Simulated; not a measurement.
Single-point calculation of Cu₄O

The run: single-point calculation of Cu₄O (I-43m, 5 atoms in the cell). Method and program: DFT, PBE, plane waves, PAW, no spin polarisation.

The structure was made by a generator, so it may or may not be a known phase. Figures and captions count atoms from 1; the log counts them from 0 in places.

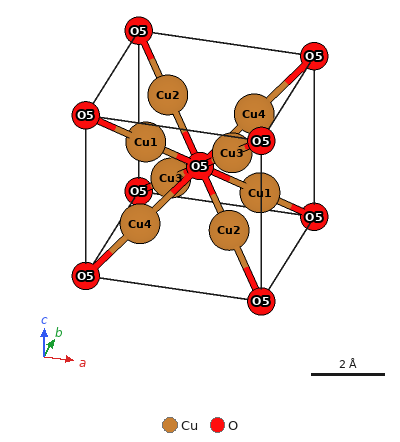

Fig. 1: The structure (ball-and-stick view of the cell 2 times as large as that of the calculation, set on its symmetry axes, seen at an oblique angle; atoms are numbered from 1 in the order of the input). Near neighbours in the crystal (not all of them lie inside the picture): Cu has 2 O at 2.08 to 2.30 Å; O has 8 Cu at 2.08 to 2.30 Å.

### Input file
```yaml
crystal:
  lattice:
    - [-2.5301449567, 2.5301449567, 2.5301449567]
    - [2.5301449567, -2.5301449567, 2.5301449567]
    - [2.5301449567, 2.5301449567, -2.5301449567]
  atoms:
    - { symbol: Cu, position: [0.0, 0.0, 0.5250694392] }
    - { symbol: Cu, position: [0.5250694392, 0.0, 0.0] }
    - { symbol: Cu, position: [0.0, 0.5250694392, 0.0] }
    - { symbol: Cu, position: [0.4749305608, 0.4749305608, 0.4749305608] }
    - { symbol: O, position: [0.0, 0.0, 0.0] }
basis:
  ecutwfc: 420
kpoints:
  mp_grid: { grid: [10, 10, 10] }
hamiltonian:
  xc: pbe
scf:
  occupations: { method: gaussian, width: 0.1 }
  convergence: { dr2_threshold: 0.0001 }
output:
  forces: true
  eigenvalues: true
  stress: true
```

Launched with:
```bash
dft run input.yaml --threads 1 --pin off --max-ram 2560MiB --backend cpu --events-out ev --progress --plain --runs-dir out
```

### Log
```
Warning: scf.convergence.dr2_threshold = 1e-4 eV is looser than this run's default, which is 1e-7 eV or tighter. The error in the forces grows as the threshold's square root, so leave the key out unless less accurate forces are enough
Warning: output.stress: scf.convergence.dr2_threshold = 1e-4 eV is looser than the 5e-10 eV advised for a printed stress (1e-10 eV for each atom of the cell: 5). What an SCF threshold leaves in a stress goes as its square root, and in the free energy as the threshold itself, and one threshold admits the most on a small cell: of the crystals measured, under no hybrid functional and no lock of the moments, on runs that ended without the residual-converged pass, on stresses that held no estimate of that error, the worst erred by over 100 MPa in a component at 1e-7 eV an atom and by under 5 at 1e-10. Set scf.convergence.dr2_threshold to 5e-10 eV or tighter. The threshold is an SCF's pass mark: one that does not reach it within its budget of iterations ends unconverged, or closes short of it on a stop that the run arms, and scf.convergence.dr2_threshold's page says what that costs each kind of run
Engine: dft, aarch64-unknown-linux-gnu
Pseudopotentials: kind: paw
Pseudopotential: Cu, paw, valence charge 19, recommended cutoff 420 eV (normal), Cu.paw
Pseudopotential: O, paw, valence charge 6, recommended cutoff 420 eV (normal), O.paw
Functional definition: PBE
  parameter kappa = 0.804
  parameter beta = 0.06672455060314922
  exchange = pbe_x(kappa = kappa, mu = beta*pi^2/3)
  correlation = pbe_c(beta = beta)
Crystal: 5 atoms, lattice volume = 64.788 Å³
Basis set: ecut = 420 eV, 1253 PW (Γ), exchange–correlation on 60×60×60 points (8 copies of the dense FFT grid, shifted against one another)
Bands: 50, of which v1, the nominal top of the filled ones, is band 41 counted from 1 (40 counted from 0)
Symmetry: 24 space group operations
Space group: I-43m (ITA 217), of the structure as read, at distance tolerance 4.0e-5 Å
k-points: 47 of 1000 (time reversal used)
Non-local potential: Cu, projectors of the file, l = 0: 3, l = 1: 2, l = 2: 3, l = 3: 1
Non-local potential: O, projectors of the file, l = 0: 2, l = 1: 2, l = 2: 1
PAW form: soft (Blöchl's): semilocal exchange-correlation on the pseudo side does not see the compensation charge
PAW one-centre angular grid: Cu, 590 points (default); XC on 64 Gauss nodes
PAW one-centre angular grid: O, 110 points (default); XC on 64 Gauss nodes
Initial density: superposition of atomic densities (neutral atoms: chi_scale 0, normalization atom), corrected by the library's trained network
Initial wavefunctions: pseudopotential atomic-orbital guess
Functional: x = pbe(κ = 0.804, μ = 0.2195149727645171), c = pbe(β = 0.06672455060314922)
SCF iter   1: F=—  HF=-27064.265490 eV  |F-HF|=—  |Δ(HF+E_count)|=         —  Δρ=5.99e-3  dr2=2.17e-2  ethr=1.77e-3  ⟨swp⟩=5.3  Hψ=7597  notcnv=0  defer=35
preconditioner: auto → Resta (q_TF=auto, 2.838 Å⁻¹)  ε∞=12.5  [insulator: Δε(μ)=0.122 eV  Ē_g=9.606 eV  σ=0.100 eV  W_gap=0.59  n_scr=18 (ndim 8)  ℏωp=32.6 eV  f_vac=0.007  D(μ)=0.52/eV (n_scr^D=0)  ε∞_Penn≈12.5]
SCF iter   2: F=—  HF=-27064.262704 eV  |F-HF|=—  |Δ(HF+E_count)|=   2.79e-3  Δρ=2.92e-3  dr2=5.76e-3  ethr=2.64e-5  ⟨swp⟩=2.0  Hψ=2877  notcnv=0  defer=47
SCF iter   3: F=—  HF=-27064.261973 eV  |F-HF|=—  |Δ(HF+E_count)|=   7.31e-4  Δρ=4.49e-4  dr2=7.38e-5  ethr=7.03e-6  ⟨swp⟩=2.0  Hψ=3332  notcnv=0  defer=13
automatic band count: iteration 3 solves 49 bands in place of 50: the levels show a gap, and the empty bands left out lie too high to hold charge; the band table lists the bands solved (type scf.n_extra_bands for more)
iter 4 did not close the SCF: its close was put off for the readings that it lacked (scf_convergence_deferred on its scf_iter line)
SCF iter   4: F=-27064.261922 eV  HF=-27064.261988 eV  |F-HF|=6.62e-5  |Δ(HF+E_count)|=   1.50e-5  Δρ=3.62e-4  dr2=4.93e-5  ethr=9.00e-8  ⟨swp⟩=2.1  Hψ=3535  notcnv=0  defer=13
iter 5 did not close the SCF: its close was put off for the readings that it lacked (scf_convergence_deferred on its scf_iter line)
SCF iter   5: F=-27064.261975 eV  HF=-27064.261975 eV  |F-HF|=5.59e-7  |Δ(HF+E_count)|=   1.29e-5  Δρ=6.16e-5  dr2=2.46e-6  ethr=6.02e-8  ⟨swp⟩=2.0  Hψ=3213  notcnv=0  defer=13
SCF iter   6: F=-27064.261976 eV  HF=-27064.261976 eV  |F-HF|=1.31e-7  |Δ(HF+E_count)|=   6.02e-7  Δρ=2.62e-5  dr2=3.43e-7  ethr=3.01e-9  ⟨swp⟩=3.3  Hψ=6544  notcnv=0
SCF 1 converged in 6 iterations: F = -27064.261976 eV  dr2 = 3.43e-7
  greatest PAW one-centre occupation: 1.000 electrons in one spin orbital (limit 2), on the Cu atom at site 1 (counted from 0), in its partial waves of l = 0
```

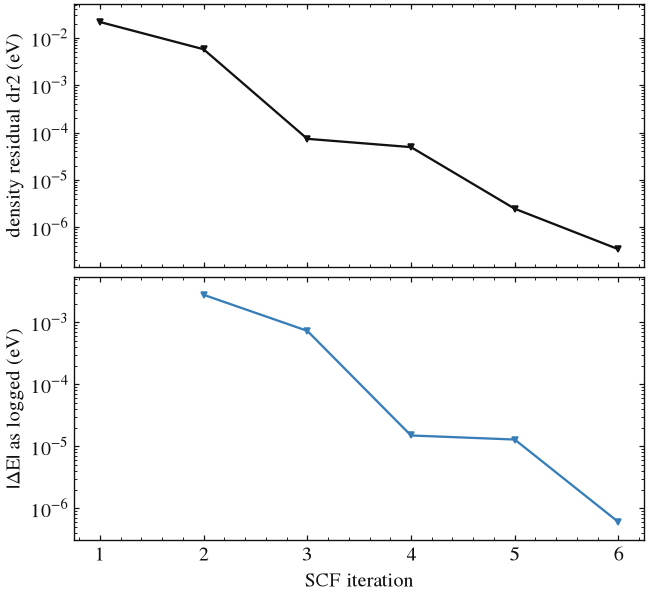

Fig. 2: Convergence of the self-consistent field: density residual dr2 and size of the energy change against the SCF iteration. The residual falls at every step.

```
SCF converged after 6 iterations
Free energy (F): -27064.261976 eV
Harris-Foulkes:  -27064.261976 eV  (|F-HF|=1.31e-7)
Internal energy: -27064.259123 eV  (E = F + TS)
E sigma→0 (E₀):  -27064.260549 eV
Entropy (-TS):   -0.002853 eV (-0.571 meV/atom)
Fermi energy:    12.726269 eV
--- Per-component energies (eV) ---
  E_band       = -1710.431834
  E_kinetic    = 1370.566526
  E_local      = -18623.823175  (includes V_loc(G=0)·N_el)
  E_nonlocal   = 1634.081118
  E_hartree    = 8169.986798
  E_xc         = -425.460249
  E_vxc        = -547.620175  (∫ρ·V_xc dr)
  E_paw        = -6831.193442  (= ΣΔE_a)
  E_vpaw       = -1883.604648  (= ΣTr[D̂ρ^β])
  E_aug_tail   = 0.003205  (compensation charges beyond the density's cutoff)
  E_ewald      = -12358.419905
  E_smearing   = -0.002853  (= −TS)
  E_closure    = -0.000000  (closes the sum)
  Σ components = -27064.261976   (vs F -27064.261976, Δ=0.00e0)
--- Forces (eV/Å), atoms counted from 1 ---
  atom   1  Cu    -0.00082051    -0.00082051     0.00082051
  atom   2  Cu     0.00082051    -0.00082051    -0.00082051
  atom   3  Cu    -0.00082051     0.00082051    -0.00082051
  atom   4  Cu     0.00082051     0.00082051     0.00082051
  atom   5  O      0.00000000     0.00000000     0.00000000
  max |Σ_I F_I| component: 4.42e-17 eV/Å
--- Stress (GPa, compression-positive) ---
       -0.009700       0.000000      -0.000000
        0.000000      -0.009700       0.000000
       -0.000000       0.000000      -0.009700
  P = ⅓ Tr σ = -0.0097 GPa (-0.097 kbar)
--- Band table (eV; the first three rows and the last of 47) ---
  k-point 0: bands = ["-99.5942", "-99.5839", "-99.5839", "-99.5839", "-57.0125", "-57.0125", "-57.0125", "-57.0066", "-57.0066", "-57.0066", "-56.9524", "-56.9524", "-56.9524", "-56.9484", "-56.9411", "-56.9411", "-7.0779", "6.2984", "7.1809", "7.1809", "7.1809", "8.7700", "8.7700", "9.0549", "9.0549", "9.4254", "9.4254", "9.4254", "10.4731", "10.4731", "10.4731", "10.5490", "10.5490", "10.5490", "10.7338", "11.0351", "11.0351", "11.0351", "11.4631", "11.4631", "11.4631", "16.2179", "16.2179", "16.2179", "18.9301", "18.9301", "18.9301", "20.4889", "20.4889"]
  k-point 1: bands = ["-99.5940", "-99.5841", "-99.5839", "-99.5839", "-57.0120", "-57.0119", "-57.0109", "-57.0058", "-57.0058", "-57.0049", "-56.9540", "-56.9539", "-56.9522", "-56.9494", "-56.9427", "-56.9417", "-7.0641", "6.2019", "7.0631", "7.1258", "7.2025", "8.8201", "8.8414", "9.0769", "9.0998", "9.4502", "9.4666", "9.5079", "10.4406", "10.4709", "10.5288", "10.5349", "10.5512", "10.5749", "10.8516", "11.0068", "11.0153", "11.0276", "11.4010", "11.4043", "11.4602", "15.5678", "15.9534", "16.2688", "18.7036", "19.0291", "19.4441", "20.2825", "20.5202"]
  k-point 2: bands = ["-99.5933", "-99.5849", "-99.5839", "-99.5839", "-57.0111", "-57.0110", "-57.0066", "-57.0030", "-57.0026", "-57.0000", "-56.9585", "-56.9579", "-56.9531", "-56.9515", "-56.9472", "-56.9430", "-7.0279", "5.9212", "6.7972", "7.0004", "7.3771", "8.9484", "9.0019", "9.1330", "9.2439", "9.4661", "9.5857", "9.6909", "10.3437", "10.4358", "10.4479", "10.5802", "10.5864", "10.6901", "10.8688", "10.9487", "10.9836", "11.2431", "11.2526", "11.2571", "11.4863", "14.4513", "15.5004", "16.3803", "18.3249", "18.7160", "19.9455", "20.7709", "20.8297"]
  k-point 46: bands = ["-99.5890", "-99.5890", "-99.5890", "-99.5788", "-57.0214", "-57.0126", "-57.0126", "-57.0038", "-57.0038", "-57.0038", "-56.9500", "-56.9500", "-56.9500", "-56.9457", "-56.9457", "-56.9457", "-6.8022", "5.4226", "5.4226", "5.4226", "9.0625", "9.0625", "9.0625", "9.3235", "9.3235", "9.3235", "10.1415", "10.1415", "10.1415", "10.4631", "10.4631", "10.4631", "10.9648", "11.0604", "11.0604", "11.1288", "11.1288", "11.6018", "11.6018", "11.9564", "11.9564", "11.9564", "15.7769", "15.7769", "15.7769", "16.6355", "20.7563", "20.7563", "20.7563"]
```

### Results in brief

- outcome: converged
- space group (tolerance 0.01 Å): I-43m (217)
- electrons treated: 82
- free energy: −27064.2620 eV
- Fermi energy: 12.726 eV
- gap on the k-point mesh: none (metallic)
- pressure: −0.01 GPa
- largest force (length of the vector): 0.001 eV/Å
- hardware: 1 thread of Arm Neoverse V2, 24 GiB of memory available, shared host
- wall time: 11 s
- peak memory: 0.35 GiB

### Notes

Settings chosen away from the usual ones: scf.convergence.dr2_threshold set to 0.0001. These settings are looser than, or depart from, a standard set-up, so the numbers are not reference values for this system. The program warns: the SCF threshold is loose for the printed forces; the SCF threshold is looser than advised for the printed stress. The run has no spin polarisation, so a magnetic state may lie lower.
